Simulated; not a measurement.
**B2H2 (triplet): correlated methods under varied settings**

What do other methods, bases and active spaces give for B2H2 (triplet) at this geometry, and how long do they take?

Program: an electronic-structure code, Gaussian basis. Level of theory: the settings change from run to run. These are calculated values, not measurements.

## (1) The system

The geometry is a PBE0/def2-TZVP stationary point (not a proven minimum).

4 atoms, charge 0, spin multiplicity 3.

Atoms are counted from 1 here; the program's logs count them from 0.

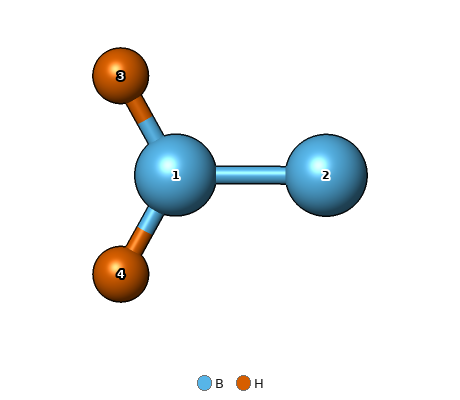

The structure; boron blue, hydrogen orange; atoms are numbered from 1 in the order of the file.

Geometry (Å):

```
B     0.0000    0.0000    0.6756
B     0.0000    0.0000   -0.9095
H     0.0000    1.0479    1.2540
H     0.0000   -1.0479    1.2540
```

## (2) HF/6-31G

The input, in.yaml:

```yaml
crystal:
  periodic: [false, false, false]
  atoms:
    - {symbol: B, position_ang: [0.000000, 0.000000, 0.675628]}
    - {symbol: B, position_ang: [0.000000, 0.000000, -0.909454]}
    - {symbol: H, position_ang: [0.000000, 1.047868, 1.253990]}
    - {symbol: H, position_ang: [0.000000, -1.047868, 1.253990]}
basis:
  gaussian: {orbitals: 6-31G, fitting: {mean_field: def2-universal-jkfit}}
magnetization: {spin_polarized: true, initial_magnetization: 2}
hamiltonian: {xc: hf}
output: {forces: true, orbitals: {seedname: orbitals}}
```

Run with:

```sh
$ dft run in.yaml --threads 1 --pin off --events-out ev --progress --plain --max-ram 2393MiB
```

What it wrote:

```text
Functional definition: HF
  name "HF"
  cite "Fock, Z. Phys. 61, 126 (1930) doi:10.1007/BF01340294"
  parent pbe
  exchange = exact_x
  correlation = 0
186 factors; integrals over basis functions are off by at most 4.9e-2 eV
mean field evaluation 1: about -1369.0167 eV, gradient 1.0e1 eV
mean field evaluation 2: about -1370.1461 eV, gradient 3.8e0 eV
mean field evaluation 4: about -1370.5589 eV, gradient 1.4e0 eV
mean field evaluation 8: about -1370.6757 eV, gradient 7.1e-6 eV
mean field evaluation 16: about -1370.6732 eV, gradient 2.3e-1 eV
mean field -1370.67567569 eV, -50.3714020042 hartree, gradient 7.1e-6 eV, S^2 2.002681; 0 other end points of the search recorded, 0 dependent functions left out
the calculation of the forces begins
reference -1370.67567569 eV, -50.3714020042 hartree; 7, 5 occupied and 15, 17 virtual orbitals, 186 factors
Total energy: -1370.67567569 eV, -50.3714020042 hartree
Atom 0 at     0.000000     0.000000     0.675628 Å, force     0.000000     0.000000     0.606810 eV/Å
Atom 1 at     0.000000     0.000000    -0.909454 Å, force    -0.000000    -0.000000    -0.679237 eV/Å
Atom 2 at     0.000000     1.047868     1.253990 Å, force    -0.000000    -0.248495     0.036214 eV/Å
Atom 3 at     0.000000    -1.047868     1.253990 Å, force    -0.000000     0.248495     0.036214 eV/Å
Dipole moment:     0.000000    -0.000000    -0.141009 e Å
```

It took 0.19 s on 1 thread of Arm Neoverse N1, shared host.

From the report: ⟨S²⟩ of the determinant 2.003 (pure triplet: 2.00).

## (3) CCSD(T) on ROHF/6-31G

Edit in.yaml of step 2 so:

```diff
@@ -9,4 +9,4 @@
   gaussian: {orbitals: 6-31G, fitting: {mean_field: def2-universal-jkfit}}
-magnetization: {spin_polarized: true, initial_magnetization: 2}
-hamiltonian: {xc: hf}
-output: {forces: true, orbitals: {seedname: orbitals}}
+magnetization: {spin_polarized: false, initial_magnetization: 2}
+correlation: {method: ccsd_t, electrons: all}
+accuracy: high
```

Same command.

What it wrote, shortened:

```text
Functional definition: HF
  name "HF"
  cite "Fock, Z. Phys. 61, 126 (1930) doi:10.1007/BF01340294"
  parent pbe
[...]
186 factors; integrals over basis functions are off by at most 4.9e-2 eV
[...]
mean field -1370.65928183 eV, -50.3707995409 hartree, gradient 1.7e-8 eV, S^2 2.000000; 4 other end points of the search recorded, 0 dependent functions left out
[...]
determinant -1370.65928183 eV, -50.3707995409 hartree, with singles and doubles -1373.44812753 eV, -50.4732877301 hartree
determinant -1369.17568640 eV, -50.3162784145 hartree, with singles and doubles -1371.61653892 eV, -50.4059780902 hartree
determinant -1367.20364650 eV, -50.2438072850 hartree, with singles and doubles -1370.44421694 eV, -50.3628960519 hartree
reference -1370.65928183 eV, -50.3707995409 hartree; 7, 5 occupied and 15, 17 virtual orbitals, 186 factors
second order -2.07568411 eV of doubles, -0.00942936 eV of singles
cycle   1  -2.78890699 eV  change   -6.1e-5 eV  update   6.6e-4
[...]
cycle  17  -2.78885818 eV  change  -1.7e-11 eV  update  7.2e-10
perturbative correction -0.07196114 eV, -0.0026445230 hartree
Total energy: -1373.52010114 eV, -50.4759327116 hartree
```

Wall time 1.1 s (1 thread of Arm Neoverse N1, shared host).

From the report: correlation -2.8608 eV; T1 0.027; largest double amplitude 0.07.

## (4) CCSD on ROHF/STO-3G

Edit in.yaml of step 3 so:

```diff
@@ -8,5 +8,6 @@
 basis:
-  gaussian: {orbitals: 6-31G, fitting: {mean_field: def2-universal-jkfit}}
+  gaussian: {orbitals: STO-3G, fitting: {mean_field: def2-universal-jkfit}, point_charges: [{charge: -1.00, position_ang: [3.583, 0.057, -0.046]}]}
 magnetization: {spin_polarized: false, initial_magnetization: 2}
-correlation: {method: ccsd_t, electrons: all}
-accuracy: high
+hamiltonian: {pseudopotentials: {relativity: none}}
+correlation: {method: ccsd, electrons: outside_noble_gas}
+scf: {omitted_lower_state_checks: [cluster_reference]}
```

The command is unchanged.

What it wrote, shortened:

```text
Functional definition: HF
  name "HF"
  cite "Fock, Z. Phys. 61, 126 (1930) doi:10.1007/BF01340294"
  parent pbe
[...]
186 factors; integrals over basis functions are off by at most 3.5e-3 eV
[...]
mean field -1353.12885340 eV, -49.7265681787 hartree, gradient 9.6e-7 eV, S^2 2.000000; 2 other end points of the search recorded, 0 dependent functions left out
2 core orbitals not correlated: weight in the atoms' cores, before any rotation towards them, 1.000 or more for the frozen orbitals, at most 0.000 for the correlated occupied ones
reference -1353.12885340 eV, -49.7265681787 hartree; 5, 3 occupied and 5, 7 virtual orbitals, 186 factors
second order -1.34272658 eV of doubles, -0.00332415 eV of singles
cycle   1  -1.73319975 eV  change   -3.9e-1 eV  update   6.0e-2
[...]
cycle  11  -2.05339902 eV  change   -4.4e-6 eV  update   6.2e-6
Total energy: -1355.18225242 eV, -49.8020292008 hartree
Checks for a lower state left out: cluster_reference
```

It took 0.18 s on 1 thread of Arm Neoverse N1, shared host.

From the report: correlation -2.0534 eV; T1 0.031; largest double amplitude 0.10.

## (5) BCCD(T)/6-31G*

The input, in.yaml:

```yaml
crystal:
  periodic: [false, false, false]
  atoms:
    - {symbol: B, position_ang: [0.000000, 0.000000, 0.675628]}
    - {symbol: B, position_ang: [0.000000, 0.000000, -0.909454]}
    - {symbol: H, position_ang: [0.000000, 1.047868, 1.253990]}
    - {symbol: H, position_ang: [0.000000, -1.047868, 1.253990]}
basis:
  gaussian: {orbitals: "6-31G*"}
magnetization: {spin_polarized: false, initial_magnetization: 2}
hamiltonian: {xc: {name: PBE}}
correlation: {method: bccd_t, electrons: all, diis_vectors: 4}
```

The command is unchanged.

What it wrote, shortened:

```text
Functional definition: PBE
  name "PBE"
  cite "Perdew, Burke & Ernzerhof, Phys. Rev. Lett. 77, 3865 (1996) doi:10.1103/PhysRevLett.77.3865"
  parent pbe
[...]
344 factors; integrals over basis functions are off by at most 1.7e-3 eV
[...]
mean field -1377.54692867 eV, -50.6239158938 hartree, gradient 1.9e-6 eV, S^2 2.000000; 1 other end points of the search recorded, 0 dependent functions left out
reference -1370.50227138 eV, -50.3650295133 hartree; 7, 5 occupied and 27, 29 virtual orbitals, 344 factors
second order -3.66786849 eV of doubles, -0.35257841 eV of singles
cycle   1  -4.38628818 eV  change   -3.7e-1 eV  update   5.9e-2
[...]
cycle  12  -4.57923205 eV  change   -5.1e-6 eV  update   5.5e-6
perturbative correction -0.13382035 eV, -0.0049178073 hartree
Total energy: -1375.21532378 eV, -50.5382309947 hartree
```

Wall time 2.6 s (1 thread of Arm Neoverse N1, shared host).

From the report: correlation -4.7131 eV; largest double amplitude 0.07.

## (6) BCCD on UHF/6-31G

The input, in.yaml:

```yaml
crystal:
  periodic: [false, false, false]
  atoms:
    - {symbol: B, position_ang: [0.000000, 0.000000, 0.675628]}
    - {symbol: B, position_ang: [0.000000, 0.000000, -0.909454]}
    - {symbol: H, position_ang: [0.000000, 1.047868, 1.253990]}
    - {symbol: H, position_ang: [0.000000, -1.047868, 1.253990]}
basis:
  gaussian: {orbitals: 6-31G}
magnetization: {spin_polarized: true, initial_magnetization: 2}
hamiltonian: {pseudopotentials: {relativity: scalar}}
correlation: {method: bccd, electrons: all, diis_vectors: 2}
scf: {lower_state_search: light}
output: {forces: true}
```

Same command.

What it wrote, shortened:

```text
Functional definition: HF
  name "HF"
  cite "Fock, Z. Phys. 61, 126 (1930) doi:10.1007/BF01340294"
  parent pbe
[...]
316 factors; integrals over basis functions are off by at most 2.6e-4 eV
[...]
mean field -1371.02821639 eV, -50.3843576361 hartree, gradient 6.6e-6 eV, S^2 2.002686; 4 other end points of the search recorded, 0 dependent functions left out
determinant -1371.02821639 eV, -50.3843576361 hartree, with singles and doubles -1373.80233625 eV, -50.4863046606 hartree
determinant -1369.54597442 eV, -50.3298862482 hartree, with singles and doubles -1371.96990206 eV, -50.4189639462 hartree
determinant -1368.02460952 eV, -50.2739771195 hartree, with singles and doubles -1370.77893747 eV, -50.3751968048 hartree
reference -1371.02821639 eV, -50.3843576361 hartree; 7, 5 occupied and 15, 17 virtual orbitals, 316 factors
second order -2.08082282 eV of doubles, -0.00000000 eV of singles
cycle   1  -2.77433470 eV  change   -2.1e-4 eV  update   6.8e-3
[...]
cycle  15  -2.77148067 eV  change    4.1e-7 eV  update   4.6e-7
[...]
Total energy: -1373.79969706 eV, -50.4862076720 hartree
Relativity: scalar
Atom 0 at     0.000000     0.000000     0.675628 Å, force    -0.000000    -0.000000     0.565091 eV/Å
Atom 1 at     0.000000     0.000000    -0.909454 Å, force     0.000000    -0.000000    -0.893906 eV/Å
Atom 2 at     0.000000     1.047868     1.253990 Å, force     0.000000     0.154127     0.164407 eV/Å
Atom 3 at     0.000000    -1.047868     1.253990 Å, force    -0.000000    -0.154127     0.164407 eV/Å
Dipole moment:     0.000000     0.000000    -0.158305 e Å
```

Wall time 1.9 s (1 thread of Arm Neoverse N1, shared host).

From the report: ⟨S²⟩ of the determinant 2.003 (pure triplet: 2.00); correlation -2.7715 eV; largest double amplitude 0.07.

## (7) NEVPT4(SD)(8,7)/STO-3G

The input, in.yaml:

```yaml
crystal:
  periodic: [false, false, false]
  atoms:
    - {symbol: B, position_ang: [0.000000, 0.000000, 0.675628]}
    - {symbol: B, position_ang: [0.000000, 0.000000, -0.909454]}
    - {symbol: H, position_ang: [0.000000, 1.047868, 1.253990]}
    - {symbol: H, position_ang: [0.000000, -1.047868, 1.253990]}
basis:
  gaussian: {orbitals: STO-3G}
magnetization: {spin_polarized: false, initial_magnetization: 2}
correlation: {method: fic_nevpt4_sd, electrons: outside_noble_gas, active_space: {window: {electrons: 8, orbitals: 7}, states: [{multiplicity: 3, weights: [1, 1, 0.5, 1]}, {multiplicity: 5, weights: [1]}]}}
```

Launched as before.

What it wrote, shortened:

```text
Functional definition: HF
  name "HF"
  cite "Fock, Z. Phys. 61, 126 (1930) doi:10.1007/BF01340294"
  parent pbe
[...]
188 factors; integrals over basis functions are off by at most 2.2e-8 eV
[...]
mean field -1353.04525062 eV, -49.7234958334 hartree, gradient 2.3e-6 eV, S^2 2.000000; 2 other end points of the search recorded, 0 dependent functions left out
reference -1353.04525062 eV, -49.7234958334 hartree; 7, 5 occupied and 5, 7 virtual orbitals, 188 factors
state -1353.57269913 eV, -49.7428792083 hartree
state -1351.83368081 eV, -49.6789714640 hartree
state -1350.14966033 eV, -49.6170848528 hartree
state -1348.14490147 eV, -49.5434113237 hartree
state -1353.57269913 eV, -49.7428792083 hartree; corrected -1355.02036641 eV, -49.7960799996 hartree
state -1351.83368081 eV, -49.6789714640 hartree; corrected -1353.04625219 eV, -49.7235326402 hartree
state -1350.14966033 eV, -49.6170848528 hartree; corrected -1351.54947378 eV, -49.6685270482 hartree
state -1348.14490147 eV, -49.5434113237 hartree; corrected -1349.58026811 eV, -49.5961600748 hartree
state -1348.29782436 eV, -49.5490311363 hartree
state -1348.29782436 eV, -49.5490311363 hartree; corrected -1349.58931480 eV, -49.5964925343 hartree
Total energy: -1351.78020853 eV, -49.6770063940 hartree
```

Run time: 3.2 s. Hardware: 1 thread of Arm Neoverse N1, shared host.

From the report: 304 determinants; active occupations (of the averaged states) 1.99, 1.99, 1.64, 1.00, 0.65, 0.58, 0.15.

## (8) NEVPT2(2,6)/6-31G*

The input, in.yaml:

```yaml
crystal:
  periodic: [false, false, false]
  atoms:
    - {symbol: B, position_ang: [0.000000, 0.000000, 0.675628]}
    - {symbol: B, position_ang: [0.000000, 0.000000, -0.909454]}
    - {symbol: H, position_ang: [0.000000, 1.047868, 1.253990]}
    - {symbol: H, position_ang: [0.000000, -1.047868, 1.253990]}
basis:
  gaussian: {orbitals: "6-31G*"}
magnetization: {spin_polarized: false, initial_magnetization: 2}
correlation: {method: sc_nevpt2, electrons: outside_noble_gas, active_space: {window: {electrons: 2, orbitals: 6}}}
output: {forces: true}
```

The command is unchanged.

What it wrote, shortened:

```text
Functional definition: HF
  name "HF"
  cite "Fock, Z. Phys. 61, 126 (1930) doi:10.1007/BF01340294"
  parent pbe
[...]
344 factors; integrals over basis functions are off by at most 1.7e-3 eV
[...]
mean field -1371.01572834 eV, -50.3838987088 hartree, gradient 7.9e-6 eV, S^2 2.000000; 2 other end points of the search recorded, 0 dependent functions left out
reference -1371.01572834 eV, -50.3838987088 hartree; 7, 5 occupied and 27, 29 virtual orbitals, 344 factors
state -1371.16897700 eV, -50.3895304930 hartree
state -1371.16897700 eV, -50.3895304930 hartree; corrected -1374.05372918 eV, -50.4955431801 hartree
[...]
Total energy: -1374.05372918 eV, -50.4955431801 hartree
Atom 0 at     0.000000     0.000000     0.675628 Å, force    -0.000000     0.000000     0.221053 eV/Å
Atom 1 at     0.000000     0.000000    -0.909454 Å, force     0.000000    -0.000000    -0.197470 eV/Å
Atom 2 at     0.000000     1.047868     1.253990 Å, force     0.000000    -0.086164    -0.011792 eV/Å
Atom 3 at     0.000000    -1.047868     1.253990 Å, force     0.000000     0.086164    -0.011792 eV/Å
Dipole moment:    -0.000000     0.000000    -0.156930 e Å
```

It took 1.9 s on 1 thread of Arm Neoverse N1, shared host.

From the report: 18 determinants; active occupations 1.00, 1.00, 0.00, 0.00, 0.00, 0.00.

## (9) MP2 on ROHF/6-31G*

Edit in.yaml of step 8 so:

```diff
@@ -10,3 +10,2 @@
 magnetization: {spin_polarized: false, initial_magnetization: 2}
-correlation: {method: sc_nevpt2, electrons: outside_noble_gas, active_space: {window: {electrons: 2, orbitals: 6}}}
-output: {forces: true}
+correlation: {method: mp2, electrons: all}
```

Same command.

What it wrote:

```text
Functional definition: HF
  name "HF"
  cite "Fock, Z. Phys. 61, 126 (1930) doi:10.1007/BF01340294"
  parent pbe
  exchange = exact_x
  correlation = 0
344 factors; integrals over basis functions are off by at most 1.7e-3 eV
mean field evaluation 1: about -1369.3941 eV, gradient 1.2e1 eV
mean field evaluation 2: about -1369.3980 eV, gradient 1.2e1 eV
mean field evaluation 4: about -1370.8150 eV, gradient 2.3e0 eV
mean field evaluation 8: about -1371.0151 eV, gradient 2.3e-1 eV
mean field evaluation 16: about -1370.2374 eV, gradient 3.1e0 eV
mean field -1371.01572834 eV, -50.3838987088 hartree, gradient 7.9e-6 eV, S^2 2.000000; 2 other end points of the search recorded, 0 dependent functions left out
mean field evaluation 32: about -1370.2116 eV, gradient 4.1e0 eV
reference -1371.01572834 eV, -50.3838987088 hartree; 7, 5 occupied and 27, 29 virtual orbitals, 344 factors
second order -3.24699239 eV of doubles, -0.02706177 eV of singles
Total energy: -1374.28978251 eV, -50.5042179801 hartree
```

It took 0.36 s on 1 thread of Arm Neoverse N1, shared host.

## (10) CASSCF(6,8)/6-31G

Edit in.yaml of step 9 so:

```diff
@@ -8,4 +8,5 @@
 basis:
-  gaussian: {orbitals: "6-31G*"}
+  gaussian: {orbitals: 6-31G}
 magnetization: {spin_polarized: false, initial_magnetization: 2}
-correlation: {method: mp2, electrons: all}
+correlation: {active_space: {window: {electrons: 6, orbitals: 8}}}
+output: {forces: true}
```

The command is unchanged.

What it wrote, shortened:

```text
Functional definition: HF
  name "HF"
  cite "Fock, Z. Phys. 61, 126 (1930) doi:10.1007/BF01340294"
  parent pbe
[...]
316 factors; integrals over basis functions are off by at most 2.6e-4 eV
[...]
mean field -1370.65934552 eV, -50.3708018815 hartree, gradient 2.8e-6 eV, S^2 2.000000; 2 other end points of the search recorded, 0 dependent functions left out
reference -1370.65934552 eV, -50.3708018815 hartree; 7, 5 occupied and 15, 17 virtual orbitals, 316 factors
state -1371.95604277 eV, -50.4184546266 hartree
[...]
WARN: the results are in doubt because the forces break the atoms' symmetry
Total energy: -1371.95604277 eV, -50.4184546266 hartree
Atom 0 at     0.000000     0.000000     0.675628 Å, force    -0.000000     0.658887     1.000946 eV/Å
Atom 1 at     0.000000     0.000000    -0.909454 Å, force    -0.000000    -0.064262    -1.232835 eV/Å
Atom 2 at     0.000000     1.047868     1.253990 Å, force     0.000000    -0.261177     0.000449 eV/Å
Atom 3 at     0.000000    -1.047868     1.253990 Å, force     0.000000    -0.333447     0.231440 eV/Å
Dipole moment:     0.000000    -0.019713    -0.173706 e Å
In doubt: the forces break the atoms' symmetry
```

Wall time 15 s (1 thread of Arm Neoverse N1, shared host).

From the report: 3,136 determinants; active occupations 1.98, 1.96, 1.00, 0.99, 0.03, 0.02, 0.02, 0.01. The program marks this result as in doubt; its last lines say why.

## (11) The runs in one table

Where basis and cores are those of an earlier FCI/6-31G run (-1373.4858 eV), and the state is the same kind, the miss against it is given. † marks a result that the program doubts.

```csv
level,correlated,functions,energy (eV),from FCI (meV),time
HF/6-31G,,22,-1370.6757,2810.1,0.19 s
CCSD(T) on ROHF/6-31G,all,22,-1373.5201,,1.1 s
CCSD on ROHF/STO-3G (beside a point charge),outside noble gas,12,-1355.1823,,0.18 s
BCCD(T)/6-31G* (on PBE orbitals),all,34,-1375.2153,,2.6 s
BCCD on UHF/6-31G (relativity set),all,22,-1373.7997,,1.9 s
"NEVPT4(SD)(8,7)/STO-3G (mean of several states)",outside noble gas,12,-1351.7802,,3.2 s
"NEVPT2(2,6)/6-31G*",outside noble gas,34,-1374.0537,,1.9 s
MP2 on ROHF/6-31G*,all,34,-1374.2898,,0.36 s
"CASSCF(6,8)/6-31G †",,22,-1371.9560,1529.8,15 s
```

## (12) Outcome

| quantity | value |
| --- | --- |
| runs | 9 |
| quickest | CCSD on ROHF/STO-3G (beside a point charge), 0.18 s |
| slowest | CASSCF(6,8)/6-31G †, 15 s |

**Reading.** Total energies in different bases, with other cores or another treatment of relativity can't be set against each other. CASSCF(6,8)/6-31G † took 81 times as long as CCSD on ROHF/STO-3G (beside a point charge); the jobs differ in more than the method. Hartree-Fock, CASSCF and CASCI lack dynamic correlation by design, so their misses are mostly that.
